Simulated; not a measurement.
# Geometry relaxation, with input and output: LaThN2

LaThN2 (R-3m, 4 atoms in the cell), computed with DFT r2SCAN + D4, scalar-relativistic, plane waves, PAW, no spin polarisation.

The structure derives from a Materials Project entry.

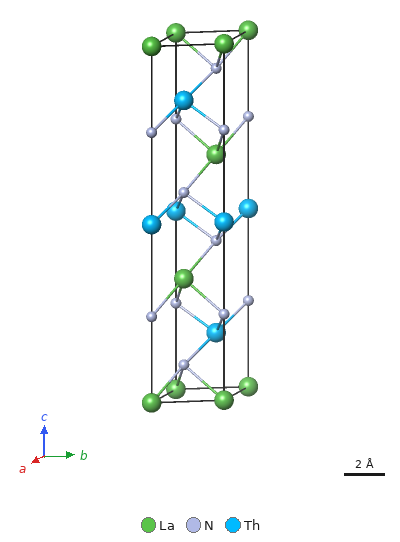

Fig. 1: The starting structure (ball-and-stick view of the cell 3 times as large as that of the calculation, set on its symmetry axes, seen slightly off an axis).

Summary:

```tsv
quantity	value
outcome	converged
space group (tolerance 0.01 Å)	R-3m (166)
electrons treated	33
free energy	−20286.1598 eV
dispersion energy	−0.5161 eV
Fermi energy	14.841 eV
gap on the k-point mesh	none (metallic)
pressure	−1.70 GPa
final volume	71.92 Å³
largest force (length of the vector) at the end	0.005 eV/Å
final cell	a = 6.439 Å, b = 6.439 Å, c = 6.439 Å, α = 33.37°, β = 33.37°, γ = 33.37°
hardware	4 threads of Intel Xeon @ 2.90GHz (Ice Lake), 16 GiB of memory available, shared host
wall time	6.9 s (CPU time 25 s)
peak memory	0.71 GiB
```

Remarks:

Spin–orbit coupling is left out, which matters for Th. The cell holds an odd number of electrons but the run has no spin polarisation, so it comes out as a metal.

Input file:
```yaml
crystal:
  lattice:
    - [1.8487757803, 1.0673911944, 6.0746387153]
    - [-1.8487757803, 1.0673911944, 6.0746387153]
    - [0.0, -2.1347823888, 6.0746387153]
  atoms:
    - { symbol: La, position: [0.0, 0.0, 0.0] }
    - { symbol: "N", position: [0.7583350203, 0.7583350203, 0.7583350203] }
    - { symbol: "N", position: [0.2416649797, 0.2416649797, 0.2416649797] }
    - { symbol: Th, position: [0.5, 0.5, 0.5] }
basis:
  ecutwfc: 500
  ecutrho_ratio: 4
kpoints:
  mp_grid: { grid: [8, 8, 8] }
hamiltonian:
  xc: r2scan
  dispersion: d4
scf:
  occupations: { method: gaussian, width: 0.05 }
output:
  forces: true
  stress: true
  eigenvalues: true
relax:
  f_tol: 0.02
  max_steps: 40
  cell: { stress_tol: 0.2, fix: [volume] }
```

Launched with:
```bash
dft run input.yaml --threads 4 --pin off --max-ram 6144MiB --backend cpu --events-out ev --progress --plain --runs-dir out
```

The program's output:
```
basis.fft_grid_basis auto: the FFT boxes are laid along the combinations [[1, 0, -1], [0, 1, -1], [0, 0, 1]] of the cell's own vectors, 3.698, 3.698 and 6.439 Å long. The dense box has 27×27×48 points. Along the cell's own vectors, as sized, it would have 48×48×48, 3.16 times as many. Of the 12 symmetry operations that the crystal satisfies within crystal.symmetry.tolerance (time reversal apart; of a slab, those that keep its plane) the dense box along the cell's own vectors carries 12, and the one as laid loses 8 of those. basis.fft_grid_basis: typed keeps the cell's own vectors: state it where this run's energies or levels are differenced outside the engine with another run's, or held beside a run that keeps those vectors.
Engine: dft, x86_64-unknown-linux-gnu
Pseudopotentials: kind: paw
Pseudopotential: La, paw, valence charge 11, recommended cutoff 500 eV (meta_gga), La.paw
Pseudopotential: N, paw, valence charge 5, recommended cutoff 500 eV (meta_gga), N.paw
Pseudopotential: Th, paw, valence charge 12, recommended cutoff 500 eV (meta_gga), Th.paw
Functional definition: r2SCAN
  parameter k0 = 0.174
  parameter k1 = 0.065
  parameter a1 = 4.9479
  exchange = r2scan_x(k0 = k0, k1 = k1, a1 = a1)
  correlation = r2scan_c
Crystal: 4 atoms, lattice volume = 71.925 Å³
Basis set: ecut = 500 eV, 1841 PW (Γ), FFT grids on a1−a3, a2−a3, a3, exchange–correlation on 108×108×192 points (64 copies of the dense FFT grid, shifted against one another)
Bands: 21, of which v1, the nominal top of the filled ones, is band 17 counted from 1 (16 counted from 0)
Symmetry: 12 space group operations
Space group: R-3m (ITA 166), of the structure as read, at distance tolerance 4.2e-5 Å
k-points: 65 of 512
Non-local potential: La, projectors of the file, l = 0: 3, l = 1: 2, l = 2: 2, l = 3: 3
Non-local potential: N, projectors of the file, l = 0: 2, l = 1: 2, l = 2: 1
Non-local potential: Th, projectors of the file, l = 0: 3, l = 1: 2, l = 2: 2, l = 3: 3
PAW form: soft (Blöchl's): semilocal exchange-correlation on the pseudo side does not see the compensation charge
PAW frozen core: La, regenerated for the run's functional (the file was generated under x = pbe(κ = 0.804, μ = 0.2195149727645171), c = pbe(β = 0.06672455060314922))
PAW frozen core: N, regenerated for the run's functional (the file was generated under x = pbe(κ = 0.804, μ = 0.2195149727645171), c = pbe(β = 0.06672455060314922))
PAW frozen core: Th, regenerated for the run's functional (the file was generated under x = pbe(κ = 0.804, μ = 0.2195149727645171), c = pbe(β = 0.06672455060314922))
PAW one-centre angular grid: La, 974 points (default); XC on 160 Gauss nodes
PAW one-centre angular grid: N, 302 points (default); XC on 160 Gauss nodes
PAW one-centre angular grid: Th, 974 points (default); XC on 160 Gauss nodes
Initial density: superposition of atomic densities (neutral atoms: chi_scale 0, normalization atom), corrected by the library's trained network
Initial wavefunctions: pseudopotential atomic-orbital guess
Functional: x = r2scan, c = r2scan; τ floored in thin density (d = 2e-4 eV/Å³)
SCF iter   1: F=—  HF=-20286.021345 eV  |F-HF|=—  |Δ(HF+E_count)|=         —  Δρ=1.16e-2  dr2=1.54e-1  dr2_τ=1.57e-1  ethr=1.77e-3  ⟨swp⟩=5.4  Hψ=6554  notcnv=0
preconditioner: auto → Kerker (q_TF=auto, 2.396 Å⁻¹)  [metal: Δε(μ)=0.039 eV  Ē_g=12.535 eV  σ=0.050 eV  W_gap=0.39  n_scr=16 (ndim 8)  ℏωp=23.6 eV  f_vac=0.000  D(μ)=1.81/eV (n_scr^D=16)]
SCF iter   2: F=—  HF=-20286.164463 eV  |F-HF|=—  |Δ(HF+E_count)|=   1.43e-1  Δρ=5.76e-3  dr2=2.52e-2  dr2_τ=2.48e-3  ethr=4.66e-4  ⟨swp⟩=3.9  Hψ=3400  notcnv=0  defer=21
SCF iter   3: F=—  HF=-20286.159723 eV  |F-HF|=—  |Δ(HF+E_count)|=   4.74e-3  Δρ=2.05e-3  dr2=1.82e-3  dr2_τ=1.20e-4  ethr=7.65e-5  ⟨swp⟩=3.3  Hψ=2280  notcnv=0  defer=21
SCF iter   4: F=—  HF=-20286.159789 eV  |F-HF|=—  |Δ(HF+E_count)|=   6.61e-5  Δρ=4.76e-4  dr2=2.65e-4  dr2_τ=1.08e-5  ethr=5.53e-6  ⟨swp⟩=3.0  Hψ=2668  notcnv=0  defer=21
SCF iter   5: F=—  HF=-20286.159787 eV  |F-HF|=—  |Δ(HF+E_count)|=   1.83e-6  Δρ=2.58e-4  dr2=5.10e-5  dr2_τ=7.06e-6  ethr=8.03e-7  ⟨swp⟩=2.0  Hψ=1906  notcnv=0  defer=21
SCF iter   6: F=—  HF=-20286.159787 eV  |F-HF|=—  |Δ(HF+E_count)|=   7.77e-7  Δρ=4.73e-5  dr2=1.95e-6  dr2_τ=7.07e-8  ethr=1.55e-7  ⟨swp⟩=2.0  Hψ=1806  notcnv=0  defer=21
SCF iter   7: F=—  HF=-20286.159787 eV  |F-HF|=—  |Δ(HF+E_count)|=   8.09e-7  Δρ=1.24e-5  dr2=1.57e-7  dr2_τ=4.89e-9  ethr=5.90e-9  ⟨swp⟩=2.7  Hψ=2377  notcnv=0  defer=21
SCF iter   8: F=-20286.159788 eV  HF=-20286.159788 eV  |F-HF|=1.25e-8  |Δ(HF+E_count)|=   6.42e-8  Δρ=4.49e-6  dr2=2.08e-8  dr2_τ=7.74e-10  ethr=3.03e-10  ⟨swp⟩=9.3  Hψ=7085  notcnv=0
SCF 1 converged in 8 iterations: F = -20286.159788 eV  dr2 = 2.08e-8
  greatest PAW one-centre occupation: 0.973 electrons in one spin orbital (limit 2), on the Th atom at site 3 (counted from 0), in its partial waves of l = 0
relax step   1: F+E_penalty+E_count = -20286.15978751 eV  Δ(F+E_penalty+E_count) = +0.000e0 eV  max|allowed force component| = 5.236e-3 eV/Å  Δτ_max = 0.0000 Å  P = -1.700 GPa  Ω = 71.925 Å³  fix = [volume]  reactions: volume -1.700 GPa  (8 SCF iters, dr2 threshold 1.00e-7 eV, accepted)
Initial density: handed on by an earlier stage of this run
Initial wavefunctions: pseudopotential atomic-orbital guess (no wavefunctions were taken with the density)
iter 1 solved again at ethr=1.18e-8 eV; its pass at ethr=3.10e-3 eV (dr2=3.89e-6 eV) is discarded
SCF iter   1: F=—  HF=-20286.159787 eV  |F-HF|=—  |Δ(HF+E_count)|=         —  Δρ=4.57e-6  dr2=2.12e-8  dr2_τ=8.27e-10  ethr=1.18e-8  ⟨swp⟩=5.0  Hψ=11971  notcnv=0
preconditioner: auto → Kerker (q_TF=auto, 2.396 Å⁻¹)  [metal: Δε(μ)=0.030 eV  Ē_g=12.349 eV  σ=0.050 eV  W_gap=0.31  n_scr=16 (ndim 8)  ℏωp=23.6 eV  f_vac=0.000  D(μ)=1.80/eV (n_scr^D=16)]
SCF iter   2: F=—  HF=-20286.159788 eV  |F-HF|=—  |Δ(HF+E_count)|=   8.76e-8  Δρ=1.98e-6  dr2=1.64e-9  dr2_τ=8.17e-10  ethr=6.43e-11  ⟨swp⟩=2.1  Hψ=2425  notcnv=0
SCF iter   3: F=—  HF=-20286.159788 eV  |F-HF|=—  |Δ(HF+E_count)|=   1.09e-9  Δρ=1.14e-6  dr2=6.78e-10  dr2_τ=2.70e-11  ethr=1.94e-12  ⟨swp⟩=8.7  Hψ=6428  notcnv=0
SCF iter   4: F=-20286.159788 eV  HF=-20286.159788 eV  |F-HF|=0.00e0  |Δ(HF+E_count)|=  8.08e-10  Δρ=1.64e-7  dr2=2.15e-11  dr2_τ=8.74e-13  ethr=1.94e-12  ⟨swp⟩=4.6  Hψ=4913  notcnv=0
SCF 2 converged in 4 iterations: F = -20286.159788 eV  dr2 = 2.15e-11
relax step   2: F+E_penalty+E_count = -20286.15978752 eV  Δ(F+E_penalty+E_count) = -1.296e-8 eV  max|allowed force component| = 5.231e-3 eV/Å  Δτ_max = 0.0000 Å  P = -1.701 GPa  Ω = 71.925 Å³  fix = [volume]  reactions: volume -1.701 GPa  stress off target by 1.36e-1 GPa on what of the cell is left free  SCF on the basis re-selected at this cell (its energy is not comparable with the rows above)  (4 SCF iters)
```

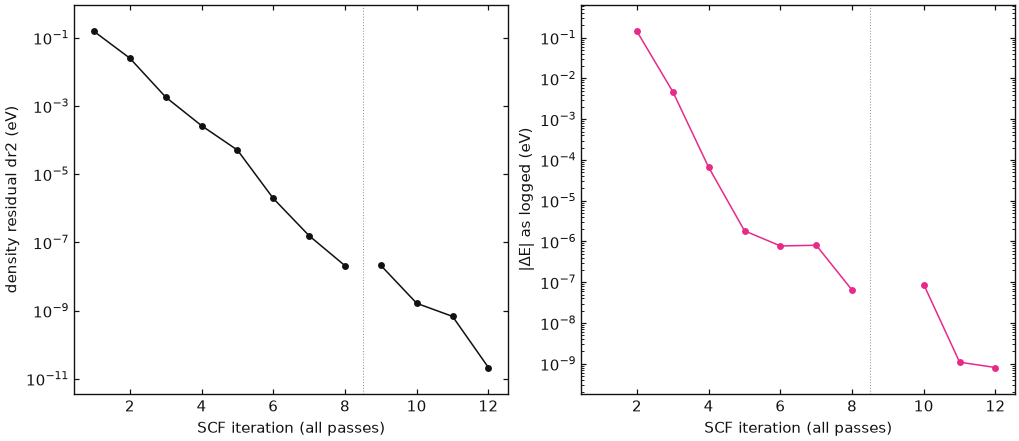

Fig. 2: Convergence of the self-consistent field: density residual dr2 and size of the energy change against the SCF iteration. The dotted lines part the SCF passes of the relaxation: geometry steps, rejected trials and re-solves on a re-selected basis. The passes take 8 and 4 iterations.

```
basis re-selected at this cell: Δ(F+E_penalty+E_count) = -1.296e-8 eV, ΔP = -0.000 GPa vs the last step (what re-selecting the basis moved, of the pressure what is left beyond the Pulay correction that the steps carried, after the strain that the cell walked since its last selection, with what the two solves' SCF thresholds leave and, on support functions, any second-order correction that the steps lacked; it is no measure of the basis error at this ecutwfc). This SCF's stress stands 1.36e-1 GPa from its target on what of the cell is left free (relax.cell.stress_tol is 2.00e-1 GPa) and its largest allowed force component is 5.23e-3 eV/Å (relax.f_tol is 2.00e-2 eV/Å): within both
SCF converged after 4 iterations
Free energy (F): -20286.159788 eV
Harris-Foulkes:  -20286.159788 eV  (|F-HF|=0.00e0)
Internal energy: -20286.157534 eV  (E = F + TS)
E sigma→0 (E₀):  -20286.158661 eV
Entropy (-TS):   -0.002253 eV (-0.563 meV/atom)
Fermi energy:    14.841150 eV
--- Per-component energies (eV) ---
  E_band       = 37.718161
  E_kinetic    = 679.888705
  E_local      = -844.943949  (includes V_loc(G=0)·N_el)
  E_nonlocal   = 340.351525
  E_hartree    = 252.890941
  E_xc         = -627.195699
  E_vxc        = -528.409685  (∫ρ·V_xc dr)
  E_paw        = -17769.013916  (= ΣΔE_a)
  E_vpaw       = -142.669822  (= ΣTr[D̂ρ^β])
  E_aug_tail   = 0.000032  (compensation charges beyond the density's cutoff)
  E_vtau       = 27.719551  (kinetic-family band-sum trace: ∫τ·v_τ [+ j·A + Jᵃ·Aᵃ] dr)
  E_ewald      = -2317.776257
  E_disp       = -0.516099  (pairwise vdW)
  E_core_change = 0.157182  (= ΣΔE_core)
  E_smearing   = -0.002253  (= −TS)
  E_closure    = 0.000000  (closes the sum)
  Σ components = -20286.159788   (vs F -20286.159788, Δ=0.00e0)
--- Forces (eV/Å), atoms counted from 1 ---
  atom   1  La     0.00000000    -0.00000000     0.00000000
  atom   2  N      0.00000000     0.00000000     0.00523113
  atom   3  N     -0.00000000    -0.00000000    -0.00523113
  atom   4  Th    -0.00000000     0.00000000     0.00000000
  max |Σ_I F_I| component: 8.67e-19 eV/Å
--- Stress (GPa, compression-positive) ---
       -1.768620       0.000000      -0.000000
        0.000000      -1.768620      -0.000000
       -0.000000      -0.000000      -1.564978
  P = ⅓ Tr σ = -1.7007 GPa (-17.007 kbar)
--- Band table (eV; the first three rows and the last of 65) ---
  k-point 0: bands = ["-25.3075", "-18.8007", "-4.6587", "-2.3148", "-2.3148", "-1.7439", "-1.5289", "-1.5289", "0.1296", "2.5254", "9.7110", "10.6842", "10.6842", "12.3182", "12.3641", "12.3641", "16.0855", "16.3223", "16.3223", "16.4314", "16.9868"]
  k-point 1: bands = ["-25.2888", "-18.7759", "-4.5139", "-2.8283", "-2.3779", "-1.8640", "-1.7727", "-1.5776", "0.7285", "2.2307", "10.0688", "10.8453", "11.1396", "11.7153", "12.1958", "12.2839", "15.5276", "16.3563", "16.6342", "16.7972", "17.1340"]
  k-point 2: bands = ["-25.2433", "-18.7150", "-4.1550", "-3.6684", "-2.5253", "-2.4381", "-1.8704", "-1.6925", "1.3606", "1.8073", "10.5736", "10.8475", "11.1913", "11.8810", "12.1498", "12.4003", "14.9594", "16.3558", "16.7212", "17.0864", "17.2015"]
  k-point 64: bands = ["-25.3068", "-18.8057", "-4.0745", "-2.9864", "-2.3092", "-2.3092", "-1.5367", "-1.5367", "1.2987", "2.0255", "10.6492", "10.9918", "11.0988", "11.0988", "11.7415", "11.7415", "15.1924", "16.1865", "16.8342", "16.8342", "17.0396"]
--- Relaxed structure (1 steps of the walk, 1 accepted, 1 SCFs on fresh bases) ---
  F+E_penalty+E_count = -20286.15978752 eV   max|allowed force component| = 5.231e-3 eV/Å   (the final SCF, on the basis selected at the relaxed cell)
  cell:  # Å, volume = 71.9249 Å³
    - [1.8487757802762144, 1.0673911944137324, 6.0746387153]
    - [-1.8487757802762144, 1.0673911944137324, 6.0746387153]
    - [0.0, -2.1347823888274657, 6.0746387153]
  atoms:
    - { symbol: La, position: [0.0, 0.0, 0.0] }
    - { symbol: N, position: [0.7583350202999999, 0.7583350202999999, 0.7583350203] }
    - { symbol: N, position: [0.24166497969999995, 0.24166497969999995, 0.24166497969999992] }
    - { symbol: Th, position: [0.4999999999999999, 0.4999999999999999, 0.49999999999999983] }
```

Trajectory as extended XYZ (Å, eV, eV/Å), 2 frames, from step=1 to step=2:
```
4
Lattice="1.8488 1.0674 6.0746 -1.8488 1.0674 6.0746 0.0000 -2.1348 6.0746" Properties=species:S:1:pos:R:3:forces:R:3 step=1 energy=-20286.15979 pressure_GPa=-1.70
La    0.0000    0.0000    0.0000    0.0000   0.0000   0.0000
N     0.0000    0.0000   13.8198    0.0000   0.0000   0.0052
N     0.0000    0.0000    4.4041    0.0000   0.0000  -0.0052
Th    0.0000    0.0000    9.1120    0.0000   0.0000   0.0000
4
Lattice="1.8488 1.0674 6.0746 -1.8488 1.0674 6.0746 0.0000 -2.1348 6.0746" Properties=species:S:1:pos:R:3:forces:R:3 step=2 energy=-20286.15979 pressure_GPa=-1.70
La    0.0000    0.0000    0.0000    0.0000   0.0000   0.0000
N     0.0000    0.0000   13.8198    0.0000   0.0000   0.0052
N     0.0000    0.0000    4.4041    0.0000   0.0000  -0.0052
Th    0.0000    0.0000    9.1120    0.0000   0.0000   0.0000
```

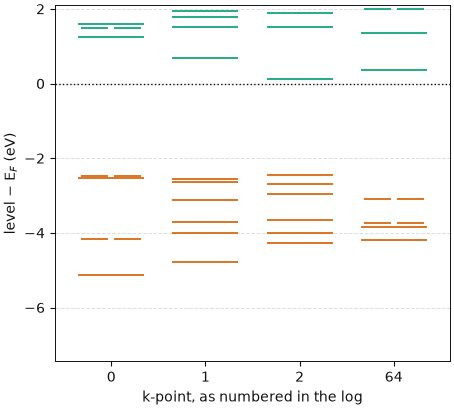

Fig. 3: Kohn–Sham levels near the Fermi level (dotted) at the few k-points that the log prints; levels within 0.02 eV of each other stand side by side. The system is metallic on the full mesh.
